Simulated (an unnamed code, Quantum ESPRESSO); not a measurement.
# K2Se (Fm-3m): a worked LO-TO splitting

Wanted: the LO mode of K2Se (Fm-3m) from the TO mode and the field response.

Calculated with Quantum ESPRESSO 7.5; DFT LDA, scalar-relativistic, plane waves, PseudoDojo norm-conserving pseudopotentials.

## Step 1: The relaxed structure

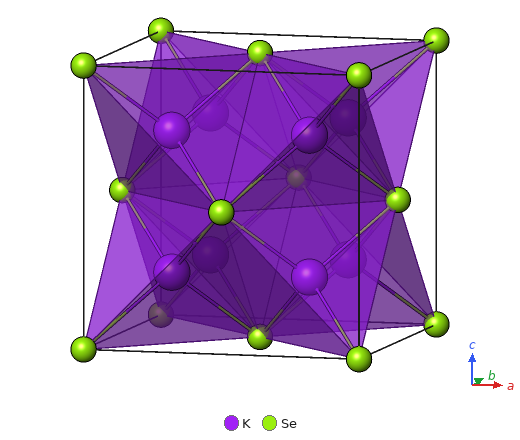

Start, viewed slightly off an axis; potassium purple, selenium green. This picture shows the conventional cell, with its axes. Some periodic images of atoms are drawn too.

Structure file:

```xyz
3
Lattice="-3.7255 0.0000 3.7255 0.0000 3.7255 3.7255 -3.7255 3.7255 0.0000" Properties=species:S:1:pos:R:3 pbc="T T T"
K    -5.5883    5.5883    5.5883
K    -1.8628    1.8628    1.8628
Se    0.0000    0.0000    0.0000
```

This is the cell after its relaxation at this level of theory, not the database cell from which that began.

## Step 2: What the response run gave

A linear-response run on the relaxed cell, with the response to an electric field; only its zone-centre results are used. Cutoff 78 Ry, k mesh 6×6×6.

The program printed:

```text
[banners, grids, parts of the stress and lines that vanish by symmetry left out]
Program PHONON v.7.5
     Reading xml data from directory:

[...]
Exchange-correlation= PW
                           (   1   4   0   0   0   0   0)
[...]
kinetic-energy cut-off    =      78.0000  Ry
     charge density cut-off    =     312.0000  Ry
     convergence threshold     =      1.0E-18
[...]
Exchange-correlation= PW
                           (   1   4   0   0   0   0   0)
[...]
q = (   0.0000000   0.0000000   0.0000000 )
     49 Sym.Ops. (with q -> -q+G )
     G cutoff =  783.4345  (  64767 G-vectors)     FFT grid: ( 60, 60, 60)
     number of k points=    16
[...]
Mode symmetry, O_h (m-3m)  point group:
[...]
Dielectric constant
[...]
End of electric fields calculation
          Dielectric constant in cartesian axis
          (       3.441310501      -0.000000000      -0.000000000 )
          (       0.000000000       3.441310501      -0.000000000 )
          (      -0.000000000       0.000000000       3.441310501 )
          Effective charges (d Force / dE) in cartesian axis without acoustic sum rule applied (asr)
           atom    1  K     Mean Z*:        0.93005
      Ex  (        0.93005        0.00000       -0.00000 )
      Ey  (        0.00000        0.93005        0.00000 )
      Ez  (       -0.00000        0.00000        0.93005 )
           atom    2  K     Mean Z*:        0.93005
      Ex  (        0.93005       -0.00000       -0.00000 )
      Ey  (       -0.00000        0.93005        0.00000 )
      Ez  (       -0.00000        0.00000        0.93005 )
           atom    3  Se    Mean Z*:       -1.86197
      Ex  (       -1.86197        0.00000        0.00000 )
      Ey  (        0.00000       -1.86197        0.00000 )
      Ez  (       -0.00000        0.00000       -1.86197 )
          Effective charges Sum: Mean:       -0.00188
[...]
Effective charges (d Force / dE) in cartesian axis with asr applied:
           atom    1  K     Mean Z*:        0.93067
[...]
atom    2  K     Mean Z*:        0.93067
[...]
atom    3  Se    Mean Z*:       -1.86134
[...]
Representation #   1 modes #   1   2   3
[...]
End of self-consistent calculation
     Convergence has been achieved
     Representation #   2 modes #   4   5   6
[...]
End of self-consistent calculation
     Convergence has been achieved
     Representation #   3 modes #   7   8   9
[...]
End of self-consistent calculation
     Convergence has been achieved
[...]
Dielectric constant in cartesian axis
          (       3.441310501      -0.000000000      -0.000000000 )
          (       0.000000000       3.441310501      -0.000000000 )
          (      -0.000000000       0.000000000       3.441310501 )
          Effective charges (d Force / dE) in cartesian axis without acoustic sum rule applied (asr)
           atom    1  K     Mean Z*:        0.93005
      Ex  (        0.93005        0.00000       -0.00000 )
      Ey  (        0.00000        0.93005        0.00000 )
      Ez  (       -0.00000        0.00000        0.93005 )
           atom    2  K     Mean Z*:        0.93005
      Ex  (        0.93005       -0.00000       -0.00000 )
      Ey  (       -0.00000        0.93005        0.00000 )
      Ez  (       -0.00000        0.00000        0.93005 )
           atom    3  Se    Mean Z*:       -1.86197
      Ex  (       -1.86197        0.00000        0.00000 )
      Ey  (        0.00000       -1.86197        0.00000 )
      Ez  (       -0.00000        0.00000       -1.86197 )
          Effective charges Sum: Mean:       -0.00188
[...]
Effective charges (d Force / dE) in cartesian axis with asr applied:
           atom    1  K     Mean Z*:        0.93067
[...]
atom    2  K     Mean Z*:        0.93067
[...]
atom    3  Se    Mean Z*:       -1.86134
[...]
q = (    0.000000000   0.000000000   0.000000000 )
[...]
freq (    1) =      -0.078532 [THz] =      -2.619533 [cm-1]
     freq (    2) =      -0.078532 [THz] =      -2.619533 [cm-1]
     freq (    3) =      -0.078532 [THz] =      -2.619533 [cm-1]
     freq (    4) =       3.819795 [THz] =     127.414661 [cm-1]
     freq (    5) =       3.819795 [THz] =     127.414661 [cm-1]
     freq (    6) =       3.819795 [THz] =     127.414661 [cm-1]
     freq (    7) =       4.000865 [THz] =     133.454498 [cm-1]
     freq (    8) =       4.000865 [THz] =     133.454498 [cm-1]
     freq (    9) =       4.000865 [THz] =     133.454498 [cm-1]
[...]
Mode symmetry, O_h (m-3m)  point group:
     freq (   1-   3) =         -2.6  [cm-1]   --> T_1u G_15  G_4- I
     freq (   4-   6) =        127.4  [cm-1]   --> T_2g G_25' G_5+ R
     freq (   7-   9) =        133.5  [cm-1]   --> T_1u G_15  G_4- I

   JOB DONE.
```

```csv
quantity,value
cell volume Ω (Å³),103.419
mass of K (u),39.098
mass of Se (u),78.971
"Born charge of K, raw (e)",0.930
"Born charge of Se, raw (e)",-1.862
ε∞,3.441
ω(TO) after the sum rule (cm⁻¹),133.5
```

## Step 3: The calculation

The charges must sum to zero over the cell; taking off their mean, -0.001 e, leaves Z* = -1.861 e on Se. In the polar mode Se moves against the two K, so the reduced mass is μ = 78.97 × 78.20 / 157.17 = 39.291 u.

A longitudinal wave builds up a field that adds to the restoring force: ω(LO)² = ω(TO)² + 4π Z*² / (μ Ω ε∞), in Hartree atomic units. With μ = 71623 electron masses and Ω = 697.91 bohr³ the second term is 2.5310e-07 Ha², or 12191 cm⁻² (1 Ha = 219474.6 cm⁻¹).

So ω(LO) = √(17817 + 12191) = 173.2 cm⁻¹, and by the Lyddane-Sachs-Teller relation ε₀ = ε∞ (ω(LO)/ω(TO))² = 5.80.

## Step 4: Check against the program

The analysis program adds the same non-analytic term to the full matrix, here for q along (1 0 0).

The program printed:

```text
[banners, grids, parts of the stress and lines that vanish by symmetry left out]
[banner, memory and clock lines left out]
Program DYNMAT v.7.5

     Reading Dynamical Matrix from file g.dyn
     ...Force constants read
     ...epsilon and Z* read

     Polarizability (A^3 units)
     multiply by 0.551338 for Clausius-Mossotti correction
        20.091543    0.000000   -0.000000
        -0.000000   20.091543    0.000000
        -0.000000   -0.000000   20.091543

     IR activities are in (D/A)^2/amu units

# mode   [cm-1]    [THz]      IR
    1     -0.00   -0.0000    0.0000
    2     -0.00   -0.0000    0.0000
[...]
8    133.48    4.0016    2.0344
    9    173.23    5.1933    2.0344

[end of the log left out, with the tail of the file of modes that dynmat.x writes under the same name]
```

ε₀ comes from the program's run without a direction of q.

```csv
quantity,by hand,program
ω(LO) (cm⁻¹),173.2,173.2
ε₀,5.80,5.80
```

## Step 5: Outcome

```yaml
to_mode: 133.5 cm⁻¹
lo_mode: 173.2 cm⁻¹
static_dielectric_constant: 5.796
```

**Reading.** The LO mode of K2Se (Fm-3m) lies at 173 cm⁻¹, 40 cm⁻¹ above the TO mode; the formula meets the program within 0.1 cm⁻¹, as it must for a cubic crystal with one polar mode. ω(LO)² − ω(TO)² goes with Z*²/ε∞: an error of 5 % in ε∞ would move the LO mode by 1.7 cm⁻¹, and semilocal functionals tend to overestimate ε∞. These are harmonic values at zero temperature, at the volume of this functional, for the structure held cubic; stability elsewhere in the zone is no part of this calculation.

Wall times in the study that this comes from, which may hold more runs than are used here (LDA, K2Se, 3 atoms, k-mesh 6×6×6, cutoff 78 Ry), on shared hosts:

| program | run | hardware | runs | wall time |
| --- | --- | --- | --- | --- |
| Quantum ESPRESSO's pw.x | SCF | 4 MPI ranks of Arm Neoverse V1 | 1 | 20 s |
| Quantum ESPRESSO's ph.x | phonons by linear response | 4 MPI ranks of Arm Neoverse V1 | 1 | 15 min |
| Quantum ESPRESSO's dynmat.x | zone-centre modes, IR and Raman | 1 thread of Arm Neoverse V1 | 2 | 0.47 to 0.51 s each |

Each time is that of one step. Some steps read the files of earlier runs, which need not all be listed here.

[Host names and launcher messages were left out of these logs when they were recorded.]

[Logs are printed without paths, hosts, clocks, repeated set-up lines and the standing remarks that a program may print on its own settings, such as how far it seeks lower states.]

[Hosts, paths, dates, database ids (printed as entryN), source tags and the programs' standing remarks are cut or masked in the printed files.]
